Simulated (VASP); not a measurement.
# CsI: electron bands, by element

CsI (space group Pm3̄m, No. 221), with a = 4.567 Å. An r²SCAN calculation with spin–orbit coupling by VASP (a plane-wave cutoff of 350 eV and 4 × 4 × 4 k-points). The size of the dots shows how much of each state lies on each element, as shares of the weight projected on atoms.

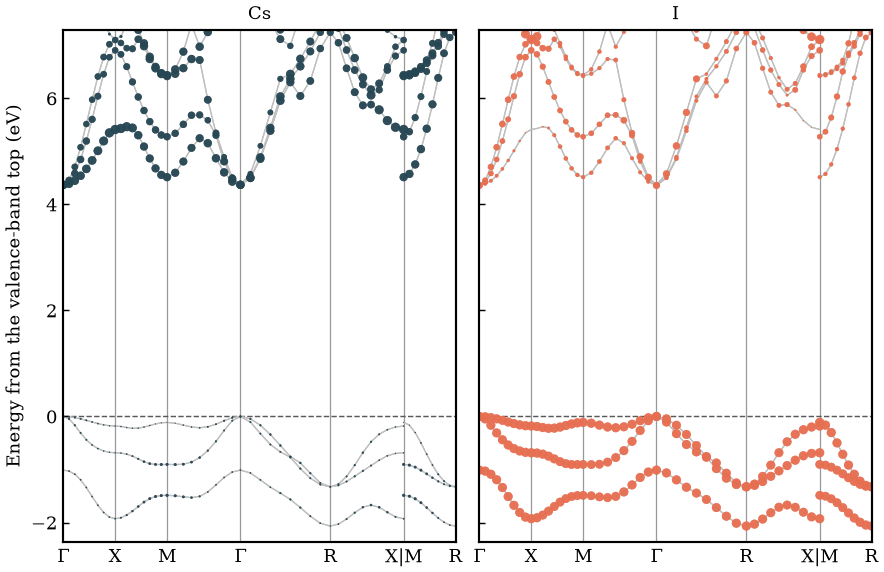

At the valence-band top, at Γ, 95 % of the weight lies on I and 5 % on Cs. At the conduction-band bottom, at Γ, 59 % of the weight lies on I and 41 % on Cs. Both band edges lie at Γ on this path. The gap is 4.36 eV and direct on this path, to within 0.01 eV.

Measured cost: 3.1 min on 4 MPI ranks of AMD EPYC 7R43 (Zen 3), shared host (VASP, SCF and bands, r2SCAN, spin-orbit, CsI, 2 atoms, k-mesh 4×4×4, cutoff 350 eV).
